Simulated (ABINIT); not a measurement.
A series of runs on MoS2 (P6_3/mmc).

The database entry behind the starting cell differs from later determinations by our own check (about 0.3 % long), so it need not match the best structure at ambient conditions.

The structure is hexagonal, space group P6_3/mmc (No. 194). The conventional cell has a = 3.169 Å, b = 3.169 Å, c = 12.324 Å, α = 90.00°, β = 90.00°, γ = 120.00°. Nearest to Mo lie 6 S at 2.41 Å. Nearest to S lie 3 Mo at 2.41 Å. Farther neighbours and most contacts between anions are not listed.

```xyz
6
Lattice="3.1690 0.0000 0.0000 -1.5845 2.7444 0.0000 0.0000 0.0000 12.3240" Properties=species:S:1:pos:R:3 pbc="T T T"
Mo    0.0000    1.8296    3.0810
Mo    1.5845    0.9148    9.2430
S     0.0000    1.8296    7.6779
S     1.5845    0.9148    1.5159
S     0.0000    1.8296   10.8081
S     1.5845    0.9148    4.6461
```

The cell and positions come from the Crystallography Open Database and are kept as given unless a step says otherwise.

G0W0 on PBE (3×3×1 mesh, Godby-Needs plasmon pole), bands and screening cutoff raised together. Program: ABINIT 10.8.3.

```tsv
run	1000 / bands	G0W0 gap (eV)
623 bands, screening to 375.5 eV	1.605	1.684
303 bands, screening to 225.3 eV	3.3	1.708
206 bands, screening to 169 eV	4.854	1.719
144 bands, screening to 127.6 eV	6.944	1.725
100 bands, screening to 93.9 eV	10	1.724
```

Question: Fit the values against 1000 / bands by a straight line and predict the withheld run, 437 bands, screening to 292.8 eV (1000 / bands = 2.288). How good is the prediction?

Least squares: the means are x = 5.341 and y = 1.712 eV; Σ(x − x̄)(y − ȳ) = 0.1861 and Σ(x − x̄)² = 42.64, so the slope is 0.004365.

G0W0: 1.689 +0.00437 x eV, with an r.m.s. residual of 0.008 eV. It predicts 1.699 eV; the run gave 1.697 eV, a miss of −0.002 eV, 5 % of the range of the series. The prediction is good.

With all rows in place the slope between neighbours lies between -0.0003273 and +0.01903, so the series is no line and its intercept is not to be trusted.

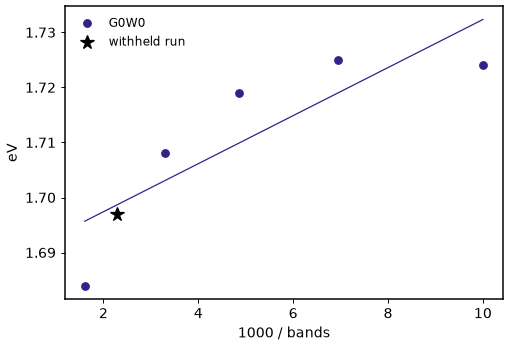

The fit and the withheld run.

Limits: not at the basis limit; no spin-orbit coupling; coarse k mesh.

Measured cost of this study's runs, whether or not they are used above (ABINIT, PBE, MoS2, 6 atoms, cutoff 36 Ha), on shared hosts:

| run | k-mesh | bands | screening cutoff | frequencies | hardware | wall time |
| --- | --- | --- | --- | --- | --- | --- |
| SCF | 6×6×2 | – | – | – | 4 MPI ranks of Arm Neoverse V2 | 45 s |
| states at fixed density | 3×3×1 | 685 | – | – | 3 MPI ranks of Arm Neoverse V2 | 7.4 min |
| screening | 3×3×1 | 100 | 3.5 Ha | plasmon pole | 4 MPI ranks of Arm Neoverse V2 | 18 s |
| G0W0 self-energy | 3×3×1 | 100 | 3.5 Ha | plasmon pole | 4 MPI ranks of Arm Neoverse V2 | 6 s |
| screening | 3×3×1 | 144 | 4.7 Ha | plasmon pole | 4 MPI ranks of Arm Neoverse V2 | 23 s |
| G0W0 self-energy | 3×3×1 | 144 | 4.7 Ha | plasmon pole | 4 MPI ranks of Arm Neoverse V2 | 8.6 s |
| screening | 3×3×1 | 206 | 6.2 Ha | plasmon pole | 4 MPI ranks of Arm Neoverse V2 | 40 s |
| G0W0 self-energy | 3×3×1 | 206 | 6.2 Ha | plasmon pole | 4 MPI ranks of Arm Neoverse V2 | 21 s |
| screening | 3×3×1 | 303 | 8.3 Ha | plasmon pole | 4 MPI ranks of Arm Neoverse V2 | 81 s |
| G0W0 self-energy | 3×3×1 | 303 | 8.3 Ha | plasmon pole | 4 MPI ranks of Arm Neoverse V2 | 58 s |
| screening | 3×3×1 | 437 | 10.8 Ha | plasmon pole | 4 MPI ranks of Arm Neoverse V2 | 3 min |
| G0W0 self-energy | 3×3×1 | 437 | 10.8 Ha | plasmon pole | 4 MPI ranks of Arm Neoverse V2 | 3 min |
| screening | 3×3×1 | 623 | 13.8 Ha | plasmon pole | 4 MPI ranks of Arm Neoverse V2 | 6.9 min |
| G0W0 self-energy | 3×3×1 | 623 | 13.8 Ha | plasmon pole | 4 MPI ranks of Arm Neoverse V2 | 7.9 min |

Each time is that of one step. Some steps read the files of earlier runs, which need not all be listed here.

[Paths, hosts, dates, memory and timing lines, banners, echoed tables and standing remarks are left out of the program output.]

[Logs are printed without paths, hosts, clocks, repeated set-up lines and the standing remarks that a program may print on its own settings, such as how far it seeks lower states.]

[Runs of the session that timed out or met a known fault of the program may be left out.]

[Hosts, paths, dates, database ids (printed as entryN), source tags and the programs' standing remarks are cut or masked in the printed files.]

[G0W0 gaps are taken among the corrected bands and points alone; a level outside them can change the order at an edge.]

[Where the unnamed code stands beside ABINIT at settings called matched, ABINIT's density can come from a denser mesh and the files from another edition; pairs whose starting gaps differed by over 0.03 eV were left out, so agreement reads better than it is.]
